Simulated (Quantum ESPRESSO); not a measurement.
# Monolayer T-ZrS2: surface electronic structure, part 2 of 3

Aim: the bands that angle-resolved photoemission would see on monolayer T-ZrS2, and the vacuum level.

Quantum ESPRESSO 7.5; DFT, PBEsol, plane waves, ultrasoft GBRV pseudopotentials, scalar-relativistic.

So far, gap on the k-mesh (eV): step 2 (relaxation) 1.03.

## 3. Self-consistent run

The self-consistent run comes first.

scf.in reads:

```
&control
  calculation = 'scf'
  prefix = 'pes'
  outdir = './tmp'
  pseudo_dir = './pp'
  tprnfor = .true.
/
&system
  ibrav = 0
  nat = 3
  ntyp = 2
  ecutwfc = 40.0
  ecutrho = 200.0
  occupations = 'smearing'
  nbnd = 20
  smearing = 'fd'
  degauss = 0.00147
/
&electrons
  conv_thr = 1.8e-08
  mixing_beta = 0.3
  electron_maxstep = 120
  mixing_mode = 'local-TF'
/
ATOMIC_SPECIES
S 32.0600 s_pbesol_v1.4.uspp.F.UPF
Zr 91.2240 zr_pbesol_v1.uspp.F.UPF
CELL_PARAMETERS angstrom
 3.629999010 0.000000000 0.000000000
 -1.814999510 3.143669900 0.000000000
 0.000000000 0.000000000 17.915638700
ATOMIC_POSITIONS crystal
S 0.333333330 0.666666670 0.580689410
Zr 0.000000000 0.000000000 0.500000000
S 0.666666670 0.333333330 0.419310590
K_POINTS automatic
12 12 1 0 0 0
```

On the command line:

```
$ OMP_NUM_THREADS=1 mpirun -n 4 pw.x -nk 4 -in scf.in > scf.out
```

The program printed:

```text
[banner, memory and clock lines left out]
Program PWSCF v.7.5 starts

          URL

     Message from routine setup:
     using ibrav=0 with symmetry is DISCOURAGED, use correct ibrav instead

     G-vector sticks info

     bravais-lattice index     =            0
     lattice parameter (alat)  =       6.8597  a.u.
     unit-cell volume          =    1379.6608 (a.u.)^3
     number of atoms/cell      =            3
     number of atomic types    =            2
     number of electrons       =        24.00
     number of Kohn-Sham states=           20
     kinetic-energy cutoff     =      40.0000  Ry
     charge density cutoff     =     200.0000  Ry
     scf convergence threshold =      1.8E-08
     mixing beta               =       0.3000
     number of iterations used =            8  local-TF  mixing
     Exchange-correlation= SLA  PW   PSX  PSC
                           (   1   4  10   8   0   0   0)

     celldm(1)=   6.859704  celldm(2)=   0.000000  celldm(3)=   0.000000
     celldm(4)=   0.000000  celldm(5)=   0.000000  celldm(6)=   0.000000

     crystal axes: (cart. coord. in units of alat)
               a(1) = (   1.000000   0.000000   0.000000 )
               a(2) = (  -0.500000   0.866025   0.000000 )
               a(3) = (   0.000000   0.000000   4.935439 )

     reciprocal axes: (cart. coord. in units 2 pi/alat)
               b(1) = (  1.000000  0.577351 -0.000000 )
               b(2) = (  0.000000  1.154701  0.000000 )
               b(3) = (  0.000000 -0.000000  0.202616 )

     PseudoPot. # 1 for S  read from file:
     ./pp/s_pbesol_v1.4.uspp.F.UPF
     Pseudo is Ultrasoft + core correction, Zval =  6.0
     Generated by new atomic code, or converted to UPF format
     Using radial grid of  907 points,  6 beta functions with:
                l(1) =   0
                l(2) =   0
                l(3) =   1
                l(4) =   1
                l(5) =   2
                l(6) =   2
     Q(r) pseudized with  8 coefficients,  rinner =    1.300   1.300   1.300
                                                       1.300   1.300

     PseudoPot. # 2 for Zr read from file:
     ./pp/zr_pbesol_v1.uspp.F.UPF
     Pseudo is Ultrasoft + core correction, Zval = 12.0
     Generated by new atomic code, or converted to UPF format
     Using radial grid of  887 points,  6 beta functions with:
                l(1) =   0
                l(2) =   0
                l(3) =   1
                l(4) =   1
                l(5) =   2
                l(6) =   2
     Q(r) pseudized with  6 coefficients,  rinner =    1.200   1.200   1.200
                                                       1.200   1.200

     atomic species   valence    mass     pseudopotential
     S                 6.00    32.06000     S ( 1.00)
     Zr               12.00    91.22400     Zr( 1.00)

     12 Sym. Ops., with inversion, found

   Cartesian axes

     site n.     atom                  positions (alat units)
         1        S      tau(   1) = (  -0.0000000   0.5773500   2.8659572  )
         2        Zr     tau(   2) = (   0.0000000   0.0000000   2.4677195  )
         3        S      tau(   3) = (   0.5000000   0.2886750   2.0694818  )

     number of k points=    19  Fermi-Dirac smearing, width (Ry)=  0.0015
                       cart. coord. in units 2pi/alat
        k(    1) = (   0.0000000   0.0000000   0.0000000), wk =   0.0138889
        k(    2) = (   0.0000000   0.0962251   0.0000000), wk =   0.0833333
        k(    3) = (   0.0000000   0.1924502   0.0000000), wk =   0.0833333
        k(    4) = (   0.0000000   0.2886753   0.0000000), wk =   0.0833333
        k(    5) = (   0.0000000   0.3849004   0.0000000), wk =   0.0833333
        k(    6) = (   0.0000000   0.4811254   0.0000000), wk =   0.0833333
        k(    7) = (   0.0000000  -0.5773505   0.0000000), wk =   0.0416667
        k(    8) = (   0.0833333   0.1443376   0.0000000), wk =   0.0833333
        k(    9) = (   0.0833333   0.2405627   0.0000000), wk =   0.1666667
        k(   10) = (   0.0833333   0.3367878   0.0000000), wk =   0.1666667
        k(   11) = (   0.0833333   0.4330129   0.0000000), wk =   0.1666667
        k(   12) = (   0.0833333   0.5292380   0.0000000), wk =   0.1666667
        k(   13) = (   0.1666667   0.2886753   0.0000000), wk =   0.0833333
        k(   14) = (   0.1666667   0.3849004   0.0000000), wk =   0.1666667
        k(   15) = (   0.1666667   0.4811254   0.0000000), wk =   0.1666667
        k(   16) = (   0.1666667   0.5773505   0.0000000), wk =   0.0833333
        k(   17) = (   0.2500000   0.4330129   0.0000000), wk =   0.0833333
        k(   18) = (   0.2500000   0.5292380   0.0000000), wk =   0.1666667
        k(   19) = (   0.3333333   0.5773505   0.0000000), wk =   0.0277778

     Dense  grid:    65961 G-vectors     FFT dimensions: (  32,  32, 160)

     Smooth grid:    47111 G-vectors     FFT dimensions: (  27,  27, 144)

     Initial potential from superposition of free atoms

     starting charge      23.9980, renormalised to      24.0000

     negative rho (up, down):  6.071E-02 0.000E+00
     Starting wfcs are   21 randomized atomic wfcs

     per-process dynamical memory:    54.6 Mb

     Self-consistent Calculation

     iteration #  1     ecut=    40.00 Ry     beta= 0.30
     Davidson diagonalization with overlap
     ethr =  1.00E-02,  avg # of iterations =  5.5

     Threshold (ethr) on eigenvalues was too large:
     Diagonalizing with lowered threshold

     Davidson diagonalization with overlap
     ethr =  6.99E-04,  avg # of iterations =  2.1

     negative rho (up, down):  6.045E-02 0.000E+00

     total energy              =    -147.52561745 Ry
     estimated scf accuracy    <       0.17411783 Ry

     iteration #  2     ecut=    40.00 Ry     beta= 0.30
     Davidson diagonalization with overlap
     ethr =  7.25E-04,  avg # of iterations =  1.1

     negative rho (up, down):  6.098E-02 0.000E+00

     total energy              =    -147.48340699 Ry
     estimated scf accuracy    <       0.09965315 Ry

     iteration #  3     ecut=    40.00 Ry     beta= 0.30
     Davidson diagonalization with overlap
     ethr =  4.15E-04,  avg # of iterations =  5.7

     negative rho (up, down):  6.216E-02 0.000E+00

     total energy              =    -147.49834489 Ry
     estimated scf accuracy    <       0.01199970 Ry

     iteration #  4     ecut=    40.00 Ry     beta= 0.30
     Davidson diagonalization with overlap
     ethr =  5.00E-05,  avg # of iterations =  6.6

     negative rho (up, down):  6.341E-02 0.000E+00

     total energy              =    -147.49682625 Ry
     estimated scf accuracy    <       0.00696288 Ry

     iteration #  5     ecut=    40.00 Ry     beta= 0.30
     Davidson diagonalization with overlap
     ethr =  2.90E-05,  avg # of iterations =  3.9

     negative rho (up, down):  6.293E-02 0.000E+00

     total energy              =    -147.49764195 Ry
     estimated scf accuracy    <       0.00140562 Ry

     iteration #  6     ecut=    40.00 Ry     beta= 0.30
     Davidson diagonalization with overlap
     ethr =  5.86E-06,  avg # of iterations =  6.5

     negative rho (up, down):  6.286E-02 0.000E+00

     total energy              =    -147.49736922 Ry
     estimated scf accuracy    <       0.00099401 Ry

     iteration #  7     ecut=    40.00 Ry     beta= 0.30
     Davidson diagonalization with overlap
     ethr =  4.14E-06,  avg # of iterations =  7.1

     negative rho (up, down):  6.295E-02 0.000E+00

     total energy              =    -147.49754102 Ry
     estimated scf accuracy    <       0.00059632 Ry

     iteration #  8     ecut=    40.00 Ry     beta= 0.30
     Davidson diagonalization with overlap
     ethr =  2.48E-06,  avg # of iterations =  6.1

     negative rho (up, down):  6.513E-02 0.000E+00

     total energy              =    -147.49725860 Ry
     estimated scf accuracy    <       0.00101964 Ry

     iteration #  9     ecut=    40.00 Ry     beta= 0.30
     Davidson diagonalization with overlap
     ethr =  2.48E-06,  avg # of iterations =  8.9

     negative rho (up, down):  6.372E-02 0.000E+00

     total energy              =    -147.49745218 Ry
     estimated scf accuracy    <       0.00009414 Ry

     iteration # 10     ecut=    40.00 Ry     beta= 0.30
     Davidson diagonalization with overlap
     ethr =  3.92E-07,  avg # of iterations =  7.6

     negative rho (up, down):  6.345E-02 0.000E+00

     total energy              =    -147.49745065 Ry
     estimated scf accuracy    <       0.00006950 Ry

     iteration # 11     ecut=    40.00 Ry     beta= 0.30
     Davidson diagonalization with overlap
     ethr =  2.90E-07,  avg # of iterations =  3.9

     negative rho (up, down):  6.299E-02 0.000E+00

     total energy              =    -147.49745999 Ry
     estimated scf accuracy    <       0.00000180 Ry

     iteration # 12     ecut=    40.00 Ry     beta= 0.30
     Davidson diagonalization with overlap
     ethr =  7.48E-09,  avg # of iterations =  7.2

     negative rho (up, down):  6.304E-02 0.000E+00

     total energy              =    -147.49746132 Ry
     estimated scf accuracy    <       0.00000023 Ry

     iteration # 13     ecut=    40.00 Ry     beta= 0.30
     Davidson diagonalization with overlap
     ethr =  9.60E-10,  avg # of iterations =  3.5

     negative rho (up, down):  6.305E-02 0.000E+00

     total energy              =    -147.49746141 Ry
     estimated scf accuracy    <       0.00000016 Ry

     iteration # 14     ecut=    40.00 Ry     beta= 0.30
     Davidson diagonalization with overlap
     ethr =  6.73E-10,  avg # of iterations =  2.0

     negative rho (up, down):  6.305E-02 0.000E+00

     End of self-consistent calculation

          k = 0.0000 0.0000 0.0000 (  5805 PWs)   bands (ev):

   -50.6459 -28.7657 -28.5945 -28.5945 -14.4740 -13.2512  -5.8363  -4.6501
    -4.6501  -2.8681  -1.9459  -1.9459  -0.3194  -0.3194   0.6215   3.3737
     3.3737   3.5923   4.0416   4.3159

          k = 0.0000 0.0962 0.0000 (  5832 PWs)   bands (ev):

   -50.6444 -28.7612 -28.6153 -28.5989 -14.3979 -13.2630  -5.7433  -4.8149
    -4.6045  -2.6865  -2.4425  -2.1657  -0.2445  -0.0522   0.7289   2.9732
     3.3227   3.7921   4.2577   4.6459

          k = 0.0000 0.1925 0.0000 (  5870 PWs)   bands (ev):

   -50.6403 -28.7490 -28.6714 -28.6109 -14.1865 -13.2932  -5.4939  -5.0907
    -4.4932  -3.4119  -2.5510  -2.4189  -0.3160   0.4576   1.0025   2.5757
     3.2557   4.2512   4.6640   5.0869

          k = 0.0000 0.2887 0.0000 (  5874 PWs)   bands (ev):

   -50.6347 -28.7494 -28.7296 -28.6273 -13.8959 -13.3205  -5.4156  -5.0448
    -4.3898  -4.3150  -2.8362  -2.4455  -0.5243   0.9151   1.2980   2.6853
     3.3109   4.8007   5.1515   5.6382

          k = 0.0000 0.3849 0.0000 (  5910 PWs)   bands (ev):

   -50.6290 -28.8222 -28.7141 -28.6435 -13.6571 -13.2707  -5.7164  -5.0400
    -4.4289  -4.3686  -2.9369  -2.7867  -0.7209   1.2344   1.5512   3.3303
     3.5008   4.9310   5.6173   5.9015

          k = 0.0000 0.4811 0.0000 (  5910 PWs)   bands (ev):

   -50.6249 -28.8757 -28.7017 -28.6554 -13.5948 -13.0989  -6.1747  -4.9497
    -4.4083  -4.2336  -3.1083  -2.9180  -0.8520   1.4362   1.7546   3.6990
     4.1655   4.5281   5.3354   6.4934

          k = 0.0000-0.5774 0.0000 (  5918 PWs)   bands (ev):

   -50.6234 -28.8951 -28.6971 -28.6597 -13.5928 -13.0089  -6.3669  -4.7908
    -4.4322  -4.3051  -3.1628  -2.8962  -0.9030   1.5120   1.8408   3.7803
     4.2867   4.6187   5.2482   6.5338

          k = 0.0833 0.1443 0.0000 (  5845 PWs)   bands (ev):

   -50.6416 -28.7528 -28.6527 -28.6081 -14.2538 -13.2843  -5.5664  -5.0242
    -4.5389  -3.0573  -2.5694  -2.4656   0.0175   0.0248   0.9574   2.7134
     3.1380   4.1337   4.5415   4.9740

          k = 0.0833 0.2406 0.0000 (  5884 PWs)   bands (ev):

[...]
3.0264   4.6238   5.0084   5.5151

          k = 0.0833 0.3368 0.0000 (  5891 PWs)   bands (ev):

[...]
3.3374   5.1830   5.4947   6.0239

          k = 0.0833 0.4330 0.0000 (  5911 PWs)   bands (ev):

[...]
3.9681   5.0807   5.7292   6.1099

          k = 0.0833 0.5292 0.0000 (  5898 PWs)   bands (ev):

[...]
4.4904   4.7249   5.4352   6.8342

          k = 0.1667 0.2887 0.0000 (  5893 PWs)   bands (ev):

[...]
3.2158   5.1377   5.5152   6.0615

          k = 0.1667 0.3849 0.0000 (  5915 PWs)   bands (ev):

[...]
3.8547   5.6851   5.9540   6.4167

          k = 0.1667 0.4811 0.0000 (  5901 PWs)   bands (ev):

[...]
4.2862   5.5250   6.0163   6.5538

          k = 0.1667 0.5774 0.0000 (  5899 PWs)   bands (ev):

   -50.6221 -28.8686 -28.7084 -28.6936 -13.4611 -13.0783  -6.0438  -5.1322
    -4.2590  -4.1324  -3.7985  -3.2294  -0.1672   1.4246   1.5057   3.1954
     4.3167   5.3805   5.9781   7.1602

          k = 0.2500 0.4330 0.0000 (  5925 PWs)   bands (ev):

   -50.6234 -28.8369 -28.7213 -28.6962 -13.3441 -13.2792  -5.6167  -5.2810
    -4.4464  -4.0699  -4.0258  -3.0861   0.2936   0.8047   1.6399   2.8620
     4.1974   6.1448   6.2170   6.6184

          k = 0.2500 0.5292 0.0000 (  5905 PWs)   bands (ev):

   -50.6213 -28.8389 -28.7510 -28.6915 -13.3367 -13.1674  -5.6760  -5.2714
    -4.6648  -4.0003  -3.8978  -3.3619   0.2814   1.1225   1.4661   3.0885
     4.0109   6.2227   6.5458   6.8744

          k = 0.3333 0.5774 0.0000 (  5889 PWs)   bands (ev):

   -50.6206 -28.8011 -28.8010 -28.6894 -13.2313 -13.2313  -5.3172  -5.3172
    -5.1581  -3.8348  -3.8348  -3.5736   0.4431   1.2365   1.2365   3.4691
     3.4691   6.6756   7.1576   7.1577

     the Fermi energy is    -1.5072 ev

!    total energy              =    -147.49746142 Ry
     estimated scf accuracy    <       0.00000001 Ry
     smearing contrib. (-TS)   =      -0.00000000 Ry
     internal energy E=F+TS    =    -147.49746142 Ry

     The total energy is F=E-TS. E is the sum of the following terms:
     one-electron contribution =    -626.40523109 Ry
     hartree contribution      =     313.58857132 Ry
     xc contribution           =     -34.39498762 Ry
     ewald contribution        =     199.71418597 Ry

     convergence has been achieved in  14 iterations

     negative rho (up, down):  6.305E-02 0.000E+00

     Forces acting on atoms (cartesian axes, Ry/au):

     atom    1 type  1   force =     0.00000000   -0.00000000    0.00126005
     atom    2 type  2   force =     0.00000000    0.00000000    0.00000000
     atom    3 type  1   force =     0.00000000    0.00000000   -0.00126005

     Total force =     0.001782     Total SCF correction =     0.000039

     XML data file, charge density, pseudopotentials, collected wavefunctions

                                        0.00s GPU  (     521 calls)
```

Elapsed: 23 s, on 4 MPI ranks of Intel Xeon at 2.60GHz (Ice Lake), shared host; 93 s of CPU time.

This step gave:

```
free energy       : -2006.8052 eV
Fermi energy      : -1.507 eV
gap on the k-mesh : 1.043 eV
```

## 4. Planar potential and vacuum level

pp.x writes the bare plus Hartree potential and average.x takes its planar mean, whose flat part in the vacuum is the vacuum level.

pp.in reads:

```
&inputpp
  prefix = 'pes'
  outdir = './tmp'
  filplot = 'v.dat'
  plot_num = 11
/
```

average.in reads:

```
1
v.dat
1.0
400
3
3.779
```

On the command line:

```
$ OMP_NUM_THREADS=1 pp.x -in pp.in > pp.out
$ OMP_NUM_THREADS=1 average.x < average.in > average.out
```

The program printed:

```text
[banner, memory and clock lines left out]
Program POST-PROC v.7.5 starts

          URL

     ./tmp/pes.save/

     IMPORTANT: XC functional enforced from input :
     Exchange-correlation= PBESOL
                           (   1   4  10   8   0   0   0)
     Any further DFT definition will be discarded
     Please, verify this is what you really want

     G-vector sticks info

     negative rho (up, down):  6.305E-02 0.000E+00

     Calling punch_plot, plot_num =  11
     Writing data to file  v.dat
     Message from routine chdens:
     namelist plot not found or invalid, exiting
```

Run time: 3.2 s. Hardware: 1 MPI rank.

Numbers from this step:

| Property | Result |
| --- | --- |
| ionisation potential, upper face | 6.380 eV |
| upper vacuum level less the lowest empty level (Kohn–Sham affinity) | 5.337 eV |
| ionisation potential, lower face | 6.380 eV |

From the valence-band maximum. Table of planar mean, electrostatic potential by z:

| z (Å) | planar mean, electrostatic potential (eV) |
| --- | --- |
| 0 | 6.38 |
| 2 | 6.38 |
| 4 | 6.38 |
| 6 | 6.06 |
| 8 | -6.30 |
| 10 | -7.08 |
| 12 | 6.13 |
| 14 | 6.38 |
| 16 | 6.38 |

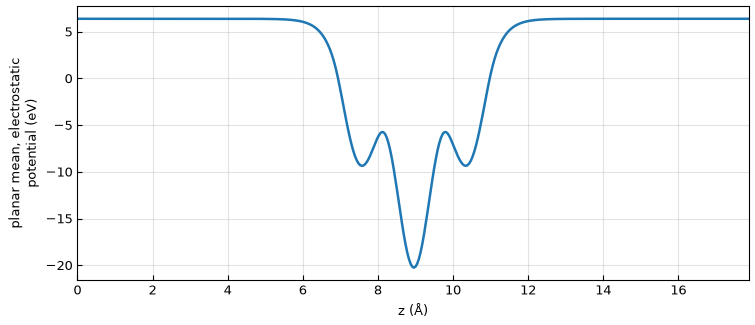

Planar mean, electrostatic potential against z.

(Continued in part 3 of 3.)

[Logs are printed without paths, hosts, clocks, repeated set-up lines and the standing remarks that a program may print on its own settings, such as how far it seeks lower states.]

[Hosts, paths, dates, database ids (printed as entryN), source tags and the programs' standing remarks are cut or masked in the printed files.]

[Maps of the electrostatic potential energy from the unnamed code leave out the sawtooth potential of an applied field or a dipole correction, so their vacuum need not be flat; work functions include it.]
